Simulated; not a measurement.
# V_Mg-Sb_N in Mg3MoN4 (Pmn2_1), charge −1

Aim: the structure, spin and electronic states of V_Mg-Sb_N in Mg3MoN4 (Pmn2_1) with charge −1. The model is a cell of 32 host atoms with 1 site emptied and Sb put on another atom's site.

Main program and level: unnamed code; plane-wave PAW DFT, PBE; relaxation and single points of a defect supercell at fixed charge in a uniform background.

### 1. The starting structure

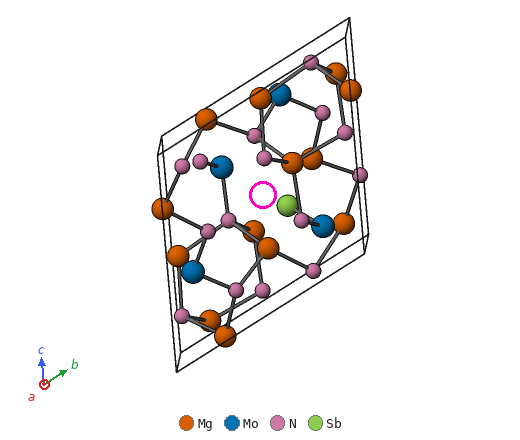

Start, viewed slightly off an axis; magnesium orange, molybdenum blue, nitrogen pink, antimony green. A ring marks the centre wherever it is empty. Some periodic images of atoms are drawn too.

The cell holds 31 atoms: 11 Mg, 4 Mo, 15 N and 1 Sb. Its edges and angles: a = 7.882 Å, b = 8.583 Å, c = 8.944 Å, α = 53.4°, β = 61.0°, γ = 65.6°. It derives from Mg3MoN4 (space group Pmn2_1). Nearest the centre at fractional (0.211, 0.717, 0.283): Sb20 at 1.05 Å, Mo12 at 2.42 Å, Mg3 at 2.58 Å, Mg2 at 2.58 Å, N16 at 2.63 Å, N30 at 2.66 Å, N29 at 2.66 Å, N17 at 2.91 Å. The cell carries charge −1.

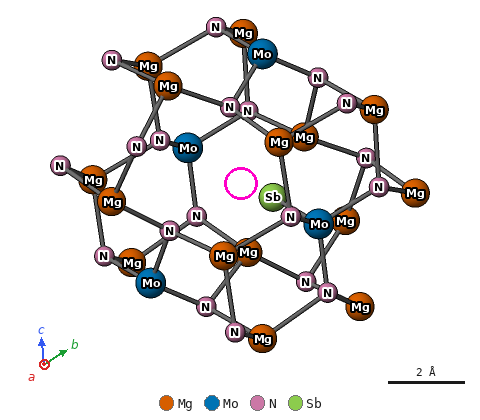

The atoms within 5 Å of the centre. A ring marks the centre wherever it is empty.

The host's dielectric constants go in as inputs: (5.29, 5.03, 5.43) for the electrons alone, (10.26, 9.29, 11.73) with the ions, computed on the host (DFPT, PBE).

The cell's shortest repeat is 7.9 Å.

The run is spin-polarised, with the moment locked to 1 μB.

### 2. Relaxing the atoms, PBE

Random displacements of about 0.08 Å break the site symmetry at the start, so that the relaxation can reach a distorted minimum if there is one. Forces are taken at one point at (¼, ¼, ¼). The cell holds 1 electron more than the neutral one, with a uniform background that keeps it neutral on the whole. The electron count is odd, so at least one spin is unpaired; this run locks the moment at 1 μB.

Input file qm1_M1.relax/input.yaml:

```yaml
crystal:
  lattice:
    - [0.0, 5.85048422, 5.28158748]
    - [6.76552065, 0.0, 5.28158748]
    - [6.76552065, 5.85048422, 0.0]
  atoms:
    - { symbol: Mg, position: [0.3872213, 0.47015477, 0.7821195] }
    - { symbol: Mg, position: [0.8872213, 0.97015477, 0.2821195] }
    - { symbol: Mg, position: [0.13949557, 0.7178805, 0.02984523] }
    - { symbol: Mg, position: [0.63949557, 0.2178805, 0.52984523] }
    - { symbol: Mg, position: [0.47015477, 0.8872213, 0.36050443] }
    - { symbol: Mg, position: [0.97015477, 0.3872213, 0.86050443] }
    - { symbol: Mg, position: [0.2178805, 0.13949557, 0.6127787] }
    - { symbol: Mg, position: [0.7178805, 0.63949557, 0.1127787] }
    - { symbol: Mg, position: [0.75934425, 0.0988978, 0.9011022] }
    - { symbol: Mg, position: [0.0988978, 0.25934425, 0.24065575] }
    - { symbol: Mg, position: [0.5988978, 0.75934425, 0.74065575] }
    - { symbol: Mo, position: [0.33914683, 0.01013484, 0.98986516] }
    - { symbol: Mo, position: [0.83914683, 0.51013484, 0.48986516] }
    - { symbol: Mo, position: [0.01013484, 0.83914683, 0.66085317] }
    - { symbol: Mo, position: [0.51013484, 0.33914683, 0.16085317] }
    - { symbol: "N", position: [0.04511902, 0.41078801, 0.58921199] }
    - { symbol: "N", position: [0.54511902, 0.91078801, 0.08921199] }
    - { symbol: "N", position: [0.41078801, 0.54511902, 0.95488098] }
    - { symbol: "N", position: [0.91078801, 0.04511902, 0.45488098] }
    - { symbol: Sb, position: [0.16230744, 0.83602501, 0.16397499] }
    - { symbol: "N", position: [0.66230744, 0.33602501, 0.66397499] }
    - { symbol: "N", position: [0.33602501, 0.16230744, 0.33769256] }
    - { symbol: "N", position: [0.83602501, 0.66230744, 0.83769256] }
    - { symbol: "N", position: [0.4321649, 0.02438743, 0.74530818] }
    - { symbol: "N", position: [0.9321649, 0.52438743, 0.24530818] }
    - { symbol: "N", position: [0.20186051, 0.25469182, 0.97561257] }
    - { symbol: "N", position: [0.70186051, 0.75469182, 0.47561257] }
    - { symbol: "N", position: [0.02438743, 0.9321649, 0.79813949] }
    - { symbol: "N", position: [0.52438743, 0.4321649, 0.29813949] }
    - { symbol: "N", position: [0.25469182, 0.70186051, 0.5678351] }
    - { symbol: "N", position: [0.75469182, 0.20186051, 0.0678351] }
  host:
    repeats: [1, 1, 1]
    atoms:
      - { symbol: Mg, position: [0.3872213, 0.47015477, 0.7821195] }
      - { symbol: Mg, position: [0.8872213, 0.97015477, 0.2821195] }
      # ... 30 more atoms of the perfect host
total_charge: -1
basis:
  ecutwfc: 420
  xc_grid: 2
hamiltonian:
  xc: pbe
  pseudopotentials: { kind: paw, paw: { folder: soft_1 } }
kpoints:
  mp_grid: { grid: [1, 1, 1], shift: [0.25, 0.25, 0.25] }
magnetization:
  spin_polarized: true
  initial_magnetization: 1
  spin_locking: { lock_magnetization: hard }
scf:
  occupations: { method: fixed }
  max_iter: 80
output:
  forces: true
  charged_corrections:
    epsilon: [5.29, 5.03, 5.43]
    static_epsilon: [10.26, 9.29, 11.73]
    defect_position: [0.210826, 0.717461, 0.282539]
relax:
  f_tol: 0.02
  max_steps: 80
  random_displacement: { amplitude: 0.08, seed: 85 }
checkpoint:
  write: "../qm1_M1.relax.run"
  compress: false
  write_wavefunctions: true
  write_every: 100000
```

Started as:

```
$ dft run input.yaml --threads 4 --pin off --max-ram 15073MiB --backend cpu --events-out ev --progress --plain --runs-dir out
```

Numbers of over 12 decimals in the logs are rounded to 6 here.

What it wrote:

```text
[... repeated set-up lines and file paths are left out, and long positions are rounded to six places ...]
Engine: dft, aarch64-unknown-linux-gnu
Pseudopotentials: kind: paw
Pseudopotential: Mg, paw, valence charge 10, recommended cutoff 420 eV (normal), soft_1/Mg.paw
Pseudopotential: Mo, paw, valence charge 14, recommended cutoff 420 eV (normal), soft_1/Mo.paw
Pseudopotential: N, paw, valence charge 5, recommended cutoff 420 eV (normal), soft_1/N.paw
Pseudopotential: Sb, paw, valence charge 15, recommended cutoff 420 eV (normal), soft_1/Sb.paw
Functional definition: PBE
  parameter kappa = 0.804
  parameter beta = 0.066725
  exchange = pbe_x(kappa = kappa, mu = beta*pi^2/3)
  correlation = pbe_c(beta = beta)
Crystal: 31 atoms, lattice volume = 418.107 Å³
Basis set: ecut = 420 eV, 8169 PW (Γ), exchange–correlation on 108×120×120 points (8 copies of the dense FFT grid, shifted against one another)
Bands: 160, of which v1, the nominal top of the filled ones, is band 129 counted from 1 (128 counted from 0)
Symmetry: 1 space group operations
k-points: 1
Non-local potential: Mg, projectors of the file, l = 0: 3, l = 1: 2, l = 2: 1
Non-local potential: Mo, projectors of the file, l = 0: 3, l = 1: 2, l = 2: 2, l = 3: 1
Non-local potential: N, projectors of the file, l = 0: 2, l = 1: 2, l = 2: 1
Non-local potential: Sb, projectors of the file, l = 0: 2, l = 1: 2, l = 2: 2, l = 3: 1
PAW form: soft (Blöchl's): semilocal exchange-correlation on the pseudo side does not see the compensation charge
PAW one-centre angular grid: Mg, 110 points (default); XC on 64 Gauss nodes
PAW one-centre angular grid: Mo, 590 points (default); XC on 64 Gauss nodes
PAW one-centre angular grid: N, 110 points (default); XC on 64 Gauss nodes
PAW one-centre angular grid: Sb, 590 points (default); XC on 64 Gauss nodes
Initial density: superposition of atomic densities (chi_scale 0.1, normalization cell, long waves kept (reshape's long-wave potential 0.23 eV rms))
Starting moments: Σ|m| = 1 μB on 31 of 31 sites
Initial wavefunctions: pseudopotential atomic-orbital guess
Functional: x = pbe(κ = 0.804, μ = 0.219515), c = pbe(β = 0.066725)
SCF iter   1: F=—  HF=-53248.611139 eV  |F-HF|=—  |Δ(HF+E_count)|=         —  Δρ=7.27e-2 (↑7.16e-2 ↓7.27e-2)  dr2=1.45e2  dr2_m=1.35e-1  M=1.000 μB ∫|m|=1.038 μB  β_m=0.30  ethr=3.10e-3  ⟨swp⟩=5.0  Hψ=1008  notcnv=0  defer=56
preconditioner: auto → Resta (q_TF=auto, 2.516 Å⁻¹)  ε∞=4.5  [insulator: Δε(μ)=0.552 eV  Ē_g=10.884 eV  n_scr=120 (ndim 8)  ℏωp=20.5 eV  f_vac=0.001  ε∞_Penn≈4.5]
spin=Collinear: Resta preconditioning applied to the charge; magnetization (m = ρ↑ − ρ↓) channel mixes plain (no charge-response kernel on spin).
SCF iter   2: F=—  HF=-53221.353848 eV  |F-HF|=—  |Δ(HF+E_count)|=    2.73e1  Δρ=3.12e-2 (↑2.82e-2 ↓3.12e-2)  dr2=2.06e1  dr2_m=1.47e-1  M=1.000 μB ∫|m|=1.032 μB  β_m=0.37  ethr=3.10e-3  ⟨swp⟩=3.0  Hψ=590  notcnv=0  defer=58
SCF iter   3: F=—  HF=-53218.355164 eV  |F-HF|=—  |Δ(HF+E_count)|=    3.00e0  Δρ=1.62e-2 (↑1.51e-2 ↓1.62e-2)  dr2=2.97e0  dr2_m=2.92e-2  M=1.000 μB ∫|m|=1.088 μB  β_m=0.43  ethr=3.10e-3  ⟨swp⟩=3.0  Hψ=495  notcnv=0  defer=56
SCF iter   4: F=—  HF=-53218.251586 eV  |F-HF|=—  |Δ(HF+E_count)|=   1.04e-1  Δρ=1.04e-2 (↑8.99e-3 ↓1.04e-2)  dr2=1.36e0  dr2_m=2.04e-2  M=1.000 μB ∫|m|=1.089 μB  β_m=0.58  ethr=1.16e-3  ⟨swp⟩=2.5  Hψ=379  notcnv=0  defer=59
SCF iter   5: F=—  HF=-53218.344000 eV  |F-HF|=—  |Δ(HF+E_count)|=   9.24e-2  Δρ=6.95e-3 (↑4.92e-3 ↓6.95e-3)  dr2=8.50e-1  dr2_m=1.14e-2  M=1.000 μB ∫|m|=1.159 μB  β_m=0.50  ethr=5.28e-4  ⟨swp⟩=2.0  Hψ=421  notcnv=0  defer=59
SCF iter   6: F=—  HF=-53218.271161 eV  |F-HF|=—  |Δ(HF+E_count)|=   7.28e-2  Δρ=1.70e-3 (↑1.40e-3 ↓1.70e-3)  dr2=5.04e-2  dr2_m=5.45e-4  M=1.000 μB ∫|m|=1.164 μB  β_m=0.55  ethr=3.31e-4  ⟨swp⟩=2.5  Hψ=382  notcnv=0  defer=59
SCF iter   7: F=—  HF=-53218.280182 eV  |F-HF|=—  |Δ(HF+E_count)|=   9.02e-3  Δρ=8.55e-4 (↑7.55e-4 ↓8.55e-4)  dr2=1.28e-2  dr2_m=1.41e-4  M=1.000 μB ∫|m|=1.173 μB  β_m=0.61  ethr=1.96e-5  ⟨swp⟩=2.5  Hψ=398  notcnv=0  defer=59
SCF iter   8: F=—  HF=-53218.284262 eV  |F-HF|=—  |Δ(HF+E_count)|=   4.08e-3  Δρ=4.11e-4 (↑3.54e-4 ↓4.11e-4)  dr2=2.77e-3  dr2_m=2.17e-5  M=1.000 μB ∫|m|=1.176 μB  β_m=0.60  ethr=4.98e-6  ⟨swp⟩=2.5  Hψ=434  notcnv=0  defer=59
SCF iter   9: F=—  HF=-53218.285531 eV  |F-HF|=—  |Δ(HF+E_count)|=   1.27e-3  Δρ=1.85e-4 (↑1.65e-4 ↓1.85e-4)  dr2=6.10e-4  dr2_m=3.29e-6  M=1.000 μB ∫|m|=1.177 μB  β_m=0.62  ethr=1.08e-6  ⟨swp⟩=2.0  Hψ=419  notcnv=0  defer=59
SCF iter  10: F=—  HF=-53218.285712 eV  |F-HF|=—  |Δ(HF+E_count)|=   1.81e-4  Δρ=6.85e-5 (↑6.73e-5 ↓6.85e-5)  dr2=9.54e-5  dr2_m=5.85e-7  M=1.000 μB ∫|m|=1.177 μB  β_m=0.61  ethr=2.37e-7  ⟨swp⟩=2.0  Hψ=377  notcnv=0  defer=59
SCF iter  11: F=—  HF=-53218.285764 eV  |F-HF|=—  |Δ(HF+E_count)|=   5.25e-5  Δρ=4.52e-5 (↑4.37e-5 ↓4.52e-5)  dr2=4.70e-5  dr2_m=1.68e-7  M=1.000 μB ∫|m|=1.176 μB  β_m=0.56  ethr=3.71e-8  ⟨swp⟩=2.0  Hψ=397  notcnv=0  defer=59
SCF iter  12: F=—  HF=-53218.285774 eV  |F-HF|=—  |Δ(HF+E_count)|=   9.44e-6  Δρ=1.78e-5 (↑1.68e-5 ↓1.78e-5)  dr2=5.74e-6  dr2_m=5.47e-8  M=1.000 μB ∫|m|=1.176 μB  β_m=0.63  ethr=3.89e-9  ⟨swp⟩=3.0  Hψ=966  notcnv=0
SCF iter  13: F=—  HF=-53218.285778 eV  |F-HF|=—  |Δ(HF+E_count)|=   4.55e-6  Δρ=1.43e-5 (↑9.35e-6 ↓1.43e-5)  dr2=3.40e-6  dr2_m=7.98e-8  M=1.000 μB ∫|m|=1.176 μB  β_m=0.61  ethr=2.23e-9  ⟨swp⟩=3.0  Hψ=746  notcnv=0
SCF iter  14: F=-53218.285778 eV  HF=-53218.285779 eV  |F-HF|=6.41e-7  |Δ(HF+E_count)|=   4.63e-7  Δρ=7.77e-6 (↑6.60e-6 ↓7.77e-6)  dr2=1.20e-6  dr2_m=1.03e-8  M=1.000 μB ∫|m|=1.176 μB  ethr=1.32e-9  ⟨swp⟩=3.0  Hψ=715  notcnv=0
SCF 1 converged in 14 iterations: F = -53218.285778 eV  dr2 = 1.20e-6
  greatest PAW one-centre occupation: 1.005 electrons in one spin orbital (limit 2), on the Mo atom at site 11 (counted from 0), in its partial waves of l = 1
relax step   1: F+E_penalty+E_count = -53218.28577814 eV  Δ(F+E_penalty+E_count) = +0.000e0 eV  max|allowed force component| = 6.092e1 eV/Å  Δτ_max = 0.0000 Å  (14 SCF iters, dr2 threshold 1.00e-5 eV, accepted)
[... the SCF cycles and remarks between the steps are left out from here to the last step ...]
relax step   2: F+E_penalty+E_count = -53230.78824629 eV  Δ(F+E_penalty+E_count) = -1.250e1 eV  max|allowed force component| = 1.583e1 eV/Å  Δτ_max = 0.1949 Å  (9 SCF iters, dr2 threshold 1.00e-4 eV, accepted)
relax step   3: F+E_penalty+E_count = -53236.75194341 eV  Δ(F+E_penalty+E_count) = -5.964e0 eV  max|allowed force component| = 5.917e0 eV/Å  Δτ_max = 0.1997 Å  (8 SCF iters, dr2 threshold 1.00e-4 eV, accepted)
[...]
SCF iter   5: F=—  HF=-53240.802572 eV  |F-HF|=—  |Δ(HF+E_count)|=   3.05e-8  Δρ=3.45e-6 (↑3.21e-6 ↓3.45e-6)  dr2=2.51e-7  dr2_m=1.98e-9  M=1.000 μB ∫|m|=1.110 μB  β_m=0.61  ethr=2.79e-10  ⟨swp⟩=2.0  Hψ=417  notcnv=0  defer=49
iter 6 did not close the SCF: its close was put off for a magnetic moment that had not settled (scf_convergence_deferred on its scf_iter line)
SCF iter   6: F=-53240.802571 eV  HF=-53240.802571 eV  |F-HF|=1.27e-9  |Δ(HF+E_count)|=   1.05e-8  Δρ=1.07e-6 (↑1.03e-6 ↓1.07e-6)  dr2=2.01e-8  dr2_m=4.13e-10  M=1.000 μB ∫|m|=1.110 μB  β_m=0.70  ethr=3.89e-11  ⟨swp⟩=4.0  Hψ=980  notcnv=0
SCF iter   7: F=-53240.802572 eV  HF=-53240.802572 eV  |F-HF|=1.24e-9  |Δ(HF+E_count)|=   4.67e-9  Δρ=5.19e-7 (↑5.19e-7 ↓4.91e-7)  dr2=5.00e-9  dr2_m=7.17e-11  M=1.000 μB ∫|m|=1.110 μB  ethr=7.81e-12  ⟨swp⟩=1.5  Hψ=726  notcnv=0
SCF 16 converged in 7 iterations: F = -53240.802572 eV  dr2 = 5.00e-9
relax step  16: F+E_penalty+E_count = -53240.80257150 eV  Δ(F+E_penalty+E_count) = -9.752e-5 eV  max|allowed force component| = 9.704e-3 eV/Å  Δτ_max = 0.0045 Å  (7 SCF iters, accepted)
NSCF: frozen V_eff on 1 k-points
the band table was solved once a step of the walk had ended and its energy, with any forces and stress, was formed, with the checks that follow a solve (1423 applications of the Hamiltonian). They found nothing against the state; [...]
SCF converged after 7 iterations
Stability checked in part: among states of this total moment the steps that led to this state did not find it unstable. No probe was made; neither looks for a lower state of another moment (fixed_total_moment; see scf.lower_state_search)
Magnetization: 1.0000 μB (129.0000 up, 128.0000 down)
Absolute magnetization: 1.1122 μB (∫|ρ↑−ρ↓|, with the PAW one-centre terms)
Spin contamination: 0.0032 ħ² per cell (⟨S²⟩ above its minimum at these occupations)
Per-site moments (μB) at R_I (Å): [(0.00378457, 0.832486), (0.012240, 0.850669), (0.00051749, 0.848097), [... 28 left out ...]
Free energy (F): -53240.802572 eV
Harris-Foulkes:  -53240.802572 eV  (|F-HF|=1.24e-9)
Internal energy: -53240.802572 eV  (E = F + TS)
E sigma→0 (E₀):  -53240.802572 eV
Fermi energy:    9.170865 (↑ 9.170865, ↓ 8.984873) eV
--- Per-component energies (eV) ---
  E_band       = -4458.994676
  E_kinetic    = 4573.408439
  E_local      = -27402.249494  (includes V_loc(G=0)·N_el)
  E_nonlocal   = 3647.728256
  E_hartree    = 9489.297352
  E_xc         = -2003.380396
  E_vxc        = -2495.850705  (∫ρ·V_xc dr)
  E_paw        = -22611.947526  (= ΣΔE_a)
  E_vpaw       = -1760.638586  (= ΣTr[D̂ρ^β])
  E_aug_tail   = 0.012484  (compensation charges beyond the density's cutoff)
  E_ewald      = -18933.671685
  E_smearing   = -0.000000  (= −TS)
  E_closure    = -0.000000  (closes the sum)
  E_deformation_potential = -15.706984  (in the stress; not in F)
  Σ components = -53240.802572   (vs F -53240.802572, Δ=0.00e0)
--- Forces (eV/Å), atoms counted from 1 ---
  atom   1  Mg     0.00107434    -0.00026780    -0.00164005
  atom   2  Mg     0.00113326    -0.00138989     0.00072982
  atom   3  Mg     0.00027107     0.00025932     0.00112061
  atom   4  Mg    -0.00050370    -0.00107244    -0.00095026
  atom   5  Mg     0.00031311    -0.00135928    -0.00148639
  atom   6  Mg     0.00140896     0.00185221     0.00064018
  atom   7  Mg    -0.00031488     0.00201836     0.00082104
  atom   8  Mg    -0.00075880    -0.00083932    -0.00194878
  atom   9  Mg    -0.00053503     0.00151801     0.00083769
  atom  10  Mg    -0.00113123    -0.00067429    -0.00079137
  atom  11  Mg     0.00081361     0.00023522    -0.00047179
  atom  12  Mo    -0.00069165     0.00070315    -0.00146511
  atom  13  Mo    -0.00059684    -0.00724116    -0.00088573
  atom  14  Mo    -0.00140948     0.00028915     0.00026349
  atom  15  Mo     0.00040625     0.00058100     0.00112269
  atom  16  N     -0.00023174     0.00331869    -0.00352106
  atom  17  N     -0.00000730    -0.00040534    -0.00524108
  atom  18  N     -0.00014581     0.00202127     0.00015132
  atom  19  N      0.00115341     0.00228295    -0.00060135
  atom  20  Sb    -0.00462832     0.00235956     0.00970344
  atom  21  N      0.00069229     0.00027106     0.00400604
  atom  22  N     -0.00071405    -0.00083776     0.00091695
  atom  23  N      0.00081586    -0.00115020    -0.00024051
  atom  24  N     -0.00055432     0.00197698     0.00013631
  atom  25  N      0.00176052    -0.00010384    -0.00039518
  atom  26  N     -0.00103043     0.00085092    -0.00034524
  atom  27  N     -0.00086421     0.00049962     0.00011488
  atom  28  N     -0.00063483    -0.00152417    -0.00163132
  atom  29  N      0.00167792    -0.00170894     0.00095775
  atom  30  N      0.00085586    -0.00123026     0.00082163
  atom  31  N      0.00239572    -0.00123167    -0.00075196
  max |Σ_I F_I| component: 2.34e-5 eV/Å
--- Charged-cell corrections in eV (Makov–Payne, q = -1.000 e, ε = [10.260, 9.290, 11.730]) ---
  F (periodic)     = -53240.802572  (uncorrected; the corrections below are reported, never added to it)
  E_corr1          = +0.267747  (monopole, q²α_M/2ε̄L, of the cell on which ε is isotropic)
  F Makov-Payne    = -53240.534824  (F + E_corr1; no measured alignment; for a localised charge, not one spread in a band: unchecked)
  no potential alignment in this run, which stands beside a crystal: run the host's input off dft write-host-input, and read the two finished runs by dft place-levels (neither reads a slab, a wire or a sheet, whose cell leaves a vacuum)
--- Band table (eV) ---
  k-point 0 ↑: bands = ["-66.0933", "-65.9449", "-65.8143", "-65.7442", [... 152 left out ...] "15.1924", "15.2618", "15.5318", "15.5994"]
  k-point 0 ↓: bands = ["-66.0807", "-65.9447", "-65.8132", "-65.7422", [... 152 left out ...] "15.2214", "15.3162", "15.5886", "15.6479"]
--- Relaxed structure (16 steps of the walk, 15 accepted, 0 SCFs on fresh bases) ---
  F+E_penalty+E_count = -53240.80257150 eV   max|allowed force component| = 9.704e-3 eV/Å
  atoms:
    - { symbol: Mg, position: [0.378017, 0.473941, 0.777101] }
    - { symbol: Mg, position: [0.881482, 0.979261, 0.279408] }
    - { symbol: Mg, position: [0.141367, 0.713849, 0.018676] }
    - { symbol: Mg, position: [0.632650, 0.224413, 0.519060] }
    - { symbol: Mg, position: [0.476427, 0.898298, 0.347879] }
    - { symbol: Mg, position: [0.968600, 0.384788, 0.862752] }
    - { symbol: Mg, position: [0.214186, 0.132214, 0.617856] }
    - { symbol: Mg, position: [0.727754, 0.656950, 0.096434] }
    - { symbol: Mg, position: [0.774437, 0.137262, 0.866637] }
    - { symbol: Mg, position: [0.097743, 0.257904, 0.240340] }
    - { symbol: Mg, position: [0.604629, 0.759696, 0.733359] }
    - { symbol: Mo, position: [0.362621, 0.017256, 0.979006] }
    - { symbol: Mo, position: [0.832195, 0.510144, 0.485459] }
    - { symbol: Mo, position: [0.006073, 0.845376, 0.662057] }
    - { symbol: Mo, position: [0.509136, 0.346088, 0.152943] }
    - { symbol: N, position: [-0.001930, 0.365940, 0.633496] }
    - { symbol: N, position: [0.572610, 0.938850, 0.061545] }
    - { symbol: N, position: [0.419679, 0.547990, 0.938936] }
    - { symbol: N, position: [0.908964, 0.052769, 0.449418] }
    - { symbol: Sb, position: [0.241751, 0.682040, 0.299001] }
    - { symbol: N, position: [0.640462, 0.353607, 0.644208] }
    - { symbol: N, position: [0.333615, 0.169788, 0.335873] }
    - { symbol: N, position: [0.839587, 0.658544, 0.833612] }
    - { symbol: N, position: [0.432230, 0.019805, 0.742721] }
    - { symbol: N, position: [0.934054, 0.521640, 0.239597] }
    - { symbol: N, position: [0.197560, 0.252383, 0.978562] }
    - { symbol: N, position: [0.706668, 0.760008, 0.467983] }
    - { symbol: N, position: [0.013203, 0.934559, 0.805607] }
    - { symbol: N, position: [0.537537, 0.447699, 0.274642] }
    - { symbol: N, position: [0.255430, 0.727882, 0.578966] }
    - { symbol: N, position: [0.750168, 0.203278, 0.068656] }
```

Run time: 98 s. Hardware: 4 threads of Arm Neoverse V1, shared host; peak memory 1.1 GiB.

[end of part 1 of 2]

[Logs are printed without paths, hosts, clocks, repeated set-up lines and the standing remarks that a program may print on its own settings, such as how far it seeks lower states.]

[Hosts, paths, dates, database ids (printed as entryN), source tags and the programs' standing remarks are cut or masked in the printed files.]

[A defect's name tells the site on which it was built; relaxed atoms can leave that site.]

[For some hosts the program warned that the k-mesh of the response run may be too coarse for force constants and the static dielectric constant; such warnings are not shown here.]
